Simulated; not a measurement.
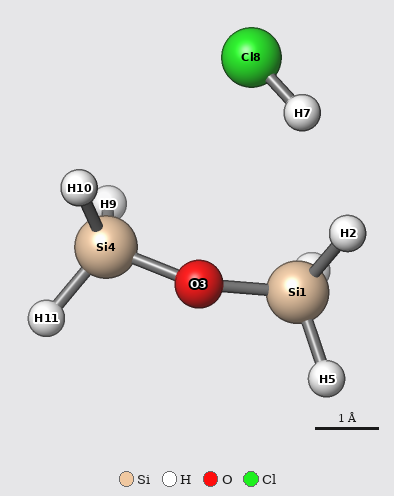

**Figure 1.** The starting structure (ball-and-stick view, seen at a tilt; atoms are numbered from 1 in the order of the input). Bond lengths as drawn: Cl–H 1.28 Å, H–Si 1.48 to 1.49 Å and O–Si 1.63 to 1.64 Å.

# Nudged elastic band of Si2H7ClO

System: Si2H7ClO.
Method: RKS PBE0-D4/def2-SVP.

Figures and captions count atoms from 1; the log counts them from 0 in places.

**The program's output**
```
Functional definition: PBE0
  name "PBE0"
  cite "Adamo & Barone, J. Chem. Phys. 110, 6158 (1999) doi:10.1063/1.478522"
  cite "Perdew, Burke & Ernzerhof, Phys. Rev. Lett. 77, 3865 (1996) doi:10.1103/PhysRevLett.77.3865"
  parent pbe
  parameter a = 0.25
  parameter kappa = 0.804
  parameter beta = 0.06672455060314922
  exchange = (1 - a)*pbe_x(kappa = kappa, mu = beta*pi^2/3) + a*exact_x
  correlation = pbe_c(beta = beta)
1041 factors; integrals over basis functions are off by at most 4.8e-4 eV
mean field evaluation 1: about -30413.5022 eV, gradient 4.4e1 eV
mean field evaluation 2: about -30406.7965 eV, gradient 7.4e1 eV
mean field evaluation 4: about -30416.9098 eV, gradient 1.3e0 eV
mean field evaluation 8: about -30416.9122 eV, gradient 7.3e-3 eV
mean field -30416.91219452 eV, -1117.8009058249 hartree, gradient 5.0e-5 eV, S^2 0.000000; 0 other end points of the search recorded, 0 dependent functions left out
the calculation of the forces begins
reference -30416.91222446 eV, -1117.8009069253 hartree; 30, 30 occupied and 73, 73 virtual orbitals, 1041 factors
1045 factors; integrals over basis functions are off by at most 5.8e-4 eV
mean field evaluation 16: about -30417.6232 eV, gradient 4.6e0 eV
mean field -30417.67257238 eV, -1117.8288491958 hartree, gradient 9.9e-6 eV, S^2 0.000000; 0 other end points of the search recorded, 0 dependent functions left out
[... from here on the field's lines of each further geometry are left out, up to the last ...]
WARN: NEB end point (image 0): max|allowed force component| = 5.307e-1 eV/Å (the criterion of neb.relax_end_points is 1.000e-2). That is over neb.f_tol: it is no minimum, so the barrier can be far off. Relax it first
WARN: NEB end point (image 6): max|allowed force component| = 6.169e-1 eV/Å (the criterion of neb.relax_end_points is 1.000e-2). That is over neb.f_tol: it is no minimum, so the barrier can be far off. Relax it first
NEB iter   1: max|band force component| = 3.895e0 eV/Å  barrier→ = 4.6041 eV  barrier← = 5.3776 eV  CI = image 3  Δτ_max = 0.2000 Å  (174 SCF iters)
NEB iter   2: max|band force component| = 3.039e0 eV/Å  barrier→ = 3.6766 eV  barrier← = 4.4502 eV  CI = image 3  Δτ_max = 0.2000 Å  (143 SCF iters)
NEB iter   3: max|band force component| = 6.422e0 eV/Å  barrier→ = 2.5828 eV  barrier← = 3.3563 eV  CI = image 3  Δτ_max = 0.1010 Å  (134 SCF iters)
NEB iter   4: max|band force component| = 3.306e0 eV/Å  barrier→ = 2.1061 eV  barrier← = 2.8796 eV  CI = image 3  Δτ_max = 0.2000 Å  (127 SCF iters)
NEB iter   5: max|band force component| = 2.904e0 eV/Å  barrier→ = 1.5979 eV  barrier← = 2.3714 eV  CI = image 3  Δτ_max = 0.2000 Å  (122 SCF iters)
NEB iter   6: max|band force component| = 9.167e-1 eV/Å  barrier→ = 1.4738 eV  barrier← = 2.2474 eV  CI = image 3  Δτ_max = 0.1809 Å  (125 SCF iters)
NEB iter   7: max|band force component| = 5.427e-1 eV/Å  barrier→ = 1.5190 eV  barrier← = 2.2925 eV  CI = image 3  Δτ_max = 0.2000 Å  (123 SCF iters)
NEB iter   8: max|band force component| = 1.465e0 eV/Å  barrier→ = 1.4942 eV  barrier← = 2.2677 eV  CI = image 3  Δτ_max = 0.0992 Å  (121 SCF iters)
NEB iter   9: max|band force component| = 3.798e-1 eV/Å  barrier→ = 1.4666 eV  barrier← = 2.2401 eV  CI = image 3  Δτ_max = 0.1604 Å  (115 SCF iters)
NEB iter  10: max|band force component| = 2.771e-1 eV/Å  barrier→ = 1.4526 eV  barrier← = 2.2261 eV  CI = image 3  Δτ_max = 0.0908 Å  (118 SCF iters)
NEB iter  11: max|band force component| = 2.201e-1 eV/Å  barrier→ = 1.4347 eV  barrier← = 2.2083 eV  CI = image 3  Δτ_max = 0.1803 Å  (112 SCF iters)
NEB iter  12: max|band force component| = 4.716e-1 eV/Å  barrier→ = 1.4148 eV  barrier← = 2.1883 eV  CI = image 3  Δτ_max = 0.0894 Å  (116 SCF iters)
NEB iter  13: max|band force component| = 3.367e-1 eV/Å  barrier→ = 1.3929 eV  barrier← = 2.1664 eV  CI = image 3  Δτ_max = 0.0910 Å  (113 SCF iters)
NEB iter  14: max|band force component| = 2.255e-1 eV/Å  barrier→ = 1.3703 eV  barrier← = 2.1439 eV  CI = image 3  Δτ_max = 0.0916 Å  (115 SCF iters)
NEB iter  15: max|band force component| = 2.070e-1 eV/Å  barrier→ = 1.3520 eV  barrier← = 2.1255 eV  CI = image 3  Δτ_max = 0.0907 Å  (115 SCF iters)
NEB iter  16: max|band force component| = 1.772e-1 eV/Å  barrier→ = 1.3387 eV  barrier← = 2.1123 eV  CI = image 3  Δτ_max = 0.0906 Å  (113 SCF iters)
NEB iter  17: max|band force component| = 2.972e-1 eV/Å  barrier→ = 1.3304 eV  barrier← = 2.1039 eV  CI = image 3  Δτ_max = 0.0455 Å  (115 SCF iters)
NEB iter  18: max|band force component| = 2.571e-1 eV/Å  barrier→ = 1.3255 eV  barrier← = 2.0991 eV  CI = image 3  Δτ_max = 0.0454 Å  (113 SCF iters)
NEB iter  19: max|band force component| = 1.389e-1 eV/Å  barrier→ = 1.3221 eV  barrier← = 2.0957 eV  CI = image 3  Δτ_max = 0.0453 Å  (111 SCF iters)
NEB iter  20: max|band force component| = 1.200e-1 eV/Å  barrier→ = 1.3211 eV  barrier← = 2.0946 eV  CI = image 3  Δτ_max = 0.0453 Å  (113 SCF iters)
NEB iter  21: max|band force component| = 6.375e-2 eV/Å  barrier→ = 1.3206 eV  barrier← = 2.0941 eV  CI = image 3  Δτ_max = 0.0453 Å  (110 SCF iters)
NEB iter  22: max|band force component| = 9.724e-2 eV/Å  barrier→ = 1.3200 eV  barrier← = 2.0935 eV  CI = image 3  Δτ_max = 0.0227 Å  (112 SCF iters)
NEB iter  23: max|band force component| = 1.539e-1 eV/Å  barrier→ = 1.3192 eV  barrier← = 2.0928 eV  CI = image 3  Δτ_max = 0.0113 Å  (104 SCF iters)
NEB iter  24: max|band force component| = 1.034e-1 eV/Å  barrier→ = 1.3191 eV  barrier← = 2.0927 eV  CI = image 3  Δτ_max = 0.0113 Å  (112 SCF iters)
the calculation of the forces begins
reference -30417.69032640 eV, -1117.8295016442 hartree; 30, 30 occupied and 73, 73 virtual orbitals, 1044 factors
these checks for a lower state are left out or cut short: stability, starts, cluster_reference, orbital_swaps, neighbouring_geometries, increment
1044 factors; integrals over basis functions are off by at most 5.3e-4 eV
mean field -30417.64709188 eV, -1117.8279128048 hartree, gradient 1.1e-6 eV, S^2 0.000000; 0 other end points of the search recorded, 0 dependent functions left out
the calculation of the forces begins
reference -30417.64712124 eV, -1117.8279138837 hartree; 30, 30 occupied and 73, 73 virtual orbitals, 1044 factors
NEB iter  25: max|band force component| = 4.491e-2 eV/Å  barrier→ = 1.3191 eV  barrier← = 2.0926 eV  CI = image 3  CI's point: of a kind that is not told: the force calls were inconclusive, a negative curvature could not be distinguished from the path's own, the only one lies far off the path, or fixed occupations may fill a level only in part  Δτ_max = 0.0000 Å  (918 SCF iters)
```

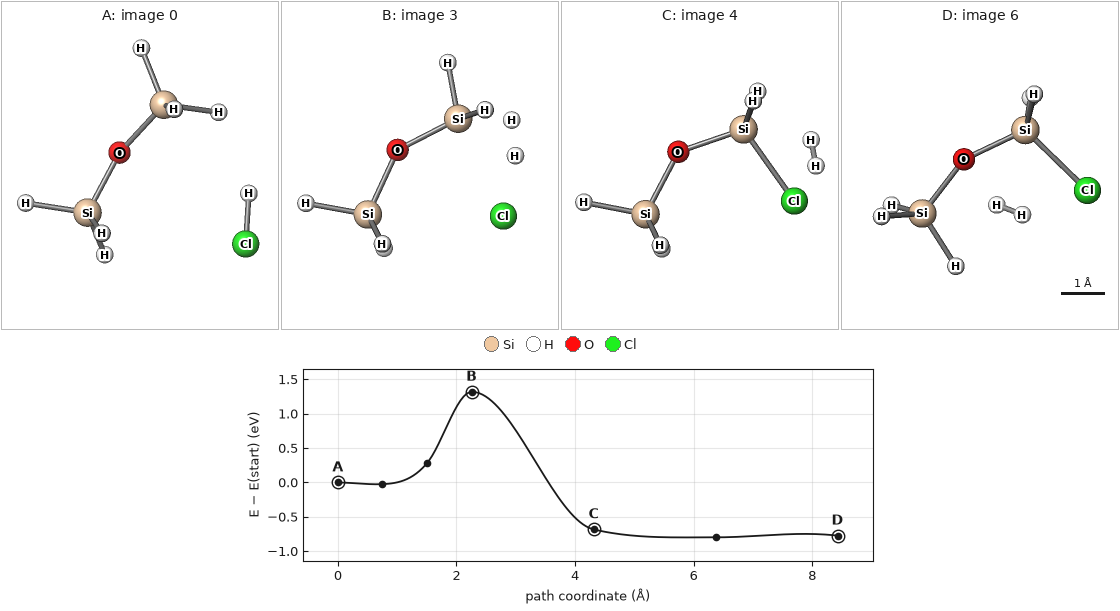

**Figure 2.** Images of the last band (counted from 0; ball-and-stick, seen at a tilt) above the energy along the path; the line is a cubic interpolation that uses the forces. The highest image is number 3, 1.319 eV above the start and 2.093 eV above the end (the climbing image); the end lies 0.774 eV below the start. The path is 8.43 Å long. The band converged in 25 iterations. The end points carry forces over 0.1 eV/Å, so they aren't fully relaxed minima and the barriers are approximate.

```
WARN: NEB end point (image 0): the path dips 0.024245 eV below it before the top, so the barrier from the dip is that much higher. The path crosses a lower well, or the end point is a saddle point, which neb.relax_end_points tests for
WARN: NEB end point (image 6): the path dips 0.024382 eV below it before the top, so the barrier from the dip is that much higher. The path crosses a lower well, or the end point is a saddle point, which neb.relax_end_points tests for
Total energy: -30415.79779423 eV, -1117.7599523696 hartree
Atom 0 at    -0.800580     0.949586    -0.443911 Å, force     0.013144     0.009147     0.010601 eV/Å
Atom 1 at     0.297235     2.034642    -1.256547 Å, force    -0.005238    -0.005323     0.008628 eV/Å
Atom 2 at    -0.560021    -0.658630    -0.345369 Å, force    -0.000225    -0.008618    -0.011930 eV/Å
Atom 3 at     0.346130    -1.797318     0.508998 Å, force     0.002108     0.003643    -0.001305 eV/Å
Atom 4 at    -1.523795     1.076657    -1.743890 Å, force     0.001441     0.000987    -0.005342 eV/Å
Atom 5 at    -1.523580     1.733130     0.580779 Å, force     0.001958     0.000257     0.000811 eV/Å
Atom 6 at     0.791820     1.881765    -0.520232 Å, force    -0.009622     0.002542    -0.009442 eV/Å
Atom 7 at     1.245201     1.247851     1.042018 Å, force    -0.000072    -0.003816     0.001170 eV/Å
Atom 8 at     0.252413    -1.575992     1.976387 Å, force    -0.000591     0.001824     0.004239 eV/Å
Atom 9 at     1.756605    -1.786917     0.038126 Å, force    -0.002782    -0.000969     0.001285 eV/Å
Atom 10 at    -0.281531    -3.104674     0.163541 Å, force    -0.000121     0.000327     0.001284 eV/Å
Dipole moment:    -0.257617     0.083008    -0.320843 e Å
```

**The last band as extended XYZ (Å, eV, eV/Å)**
```
11
Properties=species:S:1:pos:R:3:forces:R:3 image=0 energy=-30417.11683
Si   -1.0469    0.8917   -0.8011   -0.2555   0.5307  -0.1263
H    -0.0267    1.9367   -1.1121    0.0726   0.1213  -0.0235
O    -0.3089   -0.5467   -0.6196    0.0710  -0.1254  -0.3124
Si    0.2614   -1.7024    0.3929    0.2559  -0.4204   0.3255
H    -1.9967    0.8166   -1.9368   -0.1017   0.0258  -0.1014
H    -1.7601    1.2869    0.4407   -0.0774   0.0549   0.1219
H     1.5224    1.9543    0.2462   -0.0612   0.0623  -0.1769
Cl    2.0742    1.5343    1.3260    0.0323  -0.0935   0.1511
H    -0.0812   -1.3679    1.7990   -0.0329   0.0209   0.1509
H     1.7321   -1.8086    0.2396    0.1423  -0.0368   0.0036
H    -0.3697   -2.9949    0.0251   -0.0453  -0.1396  -0.0125
11
Properties=species:S:1:pos:R:3:forces:R:3 image=1 energy=-30417.14108
Si   -1.0645    0.9460   -0.7593   -0.0118  -0.0142   0.0011
H     0.0810    1.7861   -1.2498   -0.0028  -0.0013  -0.0077
O    -0.5517   -0.5838   -0.4360   -0.0096   0.0094  -0.0178
Si    0.3168   -1.7219    0.4014    0.0106  -0.0008  -0.0009
H    -2.0842    0.8989   -1.8428   -0.0181  -0.0102  -0.0011
H    -1.6320    1.6013    0.4547   -0.0085  -0.0044  -0.0062
H     1.4603    1.8509    0.1582    0.0286   0.0025   0.0129
Cl    1.7678    1.4647    1.3507    0.0274   0.0063   0.0207
H     0.1865   -1.5156    1.8731   -0.0070   0.0052  -0.0036
H     1.7549   -1.6663    0.0073   -0.0085   0.0040   0.0022
H    -0.2351   -3.0603    0.0426   -0.0003   0.0034   0.0002
11
Properties=species:S:1:pos:R:3:forces:R:3 image=2 energy=-30416.83535
Si   -0.9436    0.9912   -0.6339   -0.2430   0.0552  -0.3154
H     0.1662    1.8991   -1.1731   -0.1477  -0.2503   0.0330
O    -0.5174   -0.5722   -0.3619    0.0993   0.0956  -0.0307
Si    0.3464   -1.7641    0.4273   -0.0376   0.0824  -0.0369
H    -1.8403    1.0257   -1.8003   -0.4386  -0.1150  -0.1414
H    -1.5239    1.6629    0.5653    0.0124  -0.0692  -0.1101
H     1.0386    1.8089   -0.0728    0.4090  -0.1524   0.5836
Cl    1.5026    1.3808    1.1024    0.3861   0.2365   0.0721
H     0.2761   -1.5997    1.9085   -0.0114   0.0412  -0.0302
H     1.7669   -1.7591   -0.0245   -0.0085   0.0178  -0.0010
H    -0.2717   -3.0734    0.0630   -0.0201   0.0583  -0.0231
11
Properties=species:S:1:pos:R:3:forces:R:3 image=3 energy=-30415.79777
Si   -0.8006    0.9496   -0.4439    0.0131   0.0091   0.0106
H     0.2972    2.0346   -1.2565   -0.0052  -0.0053   0.0086
O    -0.5600   -0.6586   -0.3454   -0.0002  -0.0086  -0.0119
Si    0.3461   -1.7973    0.5090    0.0021   0.0036  -0.0013
H    -1.5238    1.0767   -1.7439    0.0014   0.0010  -0.0053
H    -1.5236    1.7331    0.5808    0.0020   0.0003   0.0008
H     0.7918    1.8818   -0.5202   -0.0096   0.0025  -0.0094
Cl    1.2452    1.2479    1.0420   -0.0001  -0.0038   0.0012
H     0.2524   -1.5760    1.9764   -0.0006   0.0018   0.0042
H     1.7566   -1.7869    0.0381   -0.0028  -0.0010   0.0013
H    -0.2815   -3.1047    0.1635   -0.0001   0.0003   0.0013
11
Properties=species:S:1:pos:R:3:forces:R:3 image=4 energy=-30417.79876
Si   -0.9151    0.8848    0.0121   -0.0083  -0.0047   0.0730
H     0.9807    2.0814   -2.2466    0.1082   0.0415  -0.1335
O    -0.8227   -0.7563    0.0371   -0.0221  -0.0170   0.0461
Si    0.1968   -1.8982    0.7134   -0.0173  -0.0254   0.0088
H    -1.0748    1.3349   -1.3917    0.0783   0.0552   0.0594
H    -2.0056    1.4180    0.8596   -0.1012  -0.0846   0.0748
H     1.3414    2.0695   -1.5769    0.0717   0.0457  -0.1308
Cl    0.8488    1.5866    0.8703   -0.0894   0.0484  -0.0045
H     0.3587   -1.6328    2.1720    0.0012  -0.0310   0.0126
H     1.5332   -1.8639    0.0516   -0.0214   0.0021  -0.0109
H    -0.4415   -3.2238    0.4989    0.0003  -0.0301   0.0050
11
Properties=species:S:1:pos:R:3:forces:R:3 image=5 energy=-30417.91474
Si   -1.0285    1.2002    0.2432   -0.0006  -0.0029  -0.0041
H     1.4108    0.6460   -2.5689   -0.0013  -0.0024   0.0001
O    -0.8093   -0.4256    0.1948    0.0044   0.0048   0.0066
Si    0.1856   -1.6744    0.6762   -0.0022  -0.0002  -0.0034
H    -1.4427    1.6881   -1.0947   -0.0003   0.0002  -0.0001
H    -2.0117    1.5599    1.2970   -0.0006  -0.0003   0.0001
H     1.5231    1.0430   -1.9291    0.0015  -0.0005   0.0019
Cl    0.7652    2.1136    0.7384   -0.0018   0.0005   0.0020
H     0.2877   -1.7022    2.1651    0.0013   0.0009  -0.0015
H     1.5447   -1.5064    0.0869   -0.0001  -0.0003  -0.0012
H    -0.4251   -2.9422    0.1909   -0.0003   0.0001  -0.0002
11
Properties=species:S:1:pos:R:3:forces:R:3 image=6 energy=-30417.89036
Si   -0.9305    1.3701    0.3409   -0.2979   0.6169  -0.1434
H     0.9101   -0.1593   -2.4297   -0.2457  -0.3959  -0.2364
O    -0.7010   -0.1961    0.6696   -0.2597  -0.1547   0.1547
Si    0.2648   -1.5227    0.6825    0.3017  -0.5238   0.0156
H    -1.4824    1.5353   -1.0205   -0.0738   0.0258  -0.1304
H    -1.8099    1.9558    1.3729   -0.0975   0.0653   0.0857
H     1.2645    0.4037   -2.0899    0.2432   0.4074   0.2562
Cl    0.8575    2.3785    0.4027    0.2892   0.1231  -0.0011
H    -0.0721   -2.3222    1.8847   -0.0076  -0.0983   0.1088
H     1.6910   -1.1165    0.7249    0.1524   0.0334   0.0053
H     0.0080   -2.3266   -0.5383   -0.0044  -0.0993  -0.1152
```

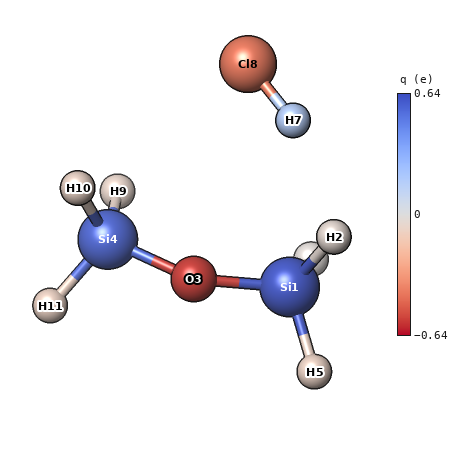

**Figure 3.** Mulliken charges, as the colour of each atom (ball-and-stick view, seen at a tilt; atoms are numbered from 1 in the order of the input). By element: Si +0.57 to +0.61, H −0.09 to +0.16, O −0.56 and Cl −0.41 e.

The run was set up as follows.

**Input file**
```yaml
crystal:
  periodic: [false, false, false]
  atoms:
    - {symbol: Si, position_ang: [-1.046943, 0.891723, -0.801064]}
    - {symbol: H, position_ang: [-0.026658, 1.936684, -1.112110]}
    - {symbol: O, position_ang: [-0.308944, -0.546687, -0.619569]}
    - {symbol: Si, position_ang: [0.261409, -1.702389, 0.392867]}
    - {symbol: H, position_ang: [-1.996651, 0.816634, -1.936798]}
    - {symbol: H, position_ang: [-1.760128, 1.286854, 0.440699]}
    - {symbol: H, position_ang: [1.522441, 1.954321, 0.246163]}
    - {symbol: Cl, position_ang: [2.074182, 1.534328, 1.326047]}
    - {symbol: H, position_ang: [-0.081212, -1.367863, 1.798973]}
    - {symbol: H, position_ang: [1.732080, -1.808589, 0.239553]}
    - {symbol: H, position_ang: [-0.369679, -2.994916, 0.025139]}
basis:
  gaussian: {orbitals: def2-SVP}
hamiltonian: {xc: pbe0, dispersion: d4}
neb:
  images: 5
  climbing: immediate
  max_iterations: 40
  initial_path: idpp
  final_atoms:
    - {symbol: Si, position_ang: [-1.254932, 0.994735, 0.543133]}
    - {symbol: H, position_ang: [1.265731, 0.844187, -2.107652]}
    - {symbol: O, position_ang: [-0.728400, -0.528080, 0.410826]}
    - {symbol: Si, position_ang: [0.499327, -1.599449, 0.216576]}
    - {symbol: H, position_ang: [-1.626037, 1.528696, -0.784434]}
    - {symbol: H, position_ang: [-2.384127, 1.033851, 1.494280]}
    - {symbol: H, position_ang: [1.430807, 1.304416, -1.542936]}
    - {symbol: Cl, position_ang: [0.231113, 2.197723, 1.292800]}
    - {symbol: H, position_ang: [0.180288, -2.809839, 1.011172]}
    - {symbol: H, position_ang: [1.775486, -1.005219, 0.684698]}
    - {symbol: H, position_ang: [0.610643, -1.960920, -1.218563]}
```

Launch command:
```bash
dft run in.yaml --threads 4 --pin off --events-out ev --progress --plain --max-ram 9574MiB
```

**Results in brief**

| quantity | value |
| --- | --- |
| outcome | converged |
| highest image above the start | 1.319 eV |
| highest image above the end | 2.093 eV |
| dipole moment (one image of the band) | 2.02 D |
| hardware | 4 threads of AMD EPYC, 180 GiB of memory available, shared host |
| wall time | 7.3 min (CPU time 20 min) |
| peak memory | 0.56 GiB |
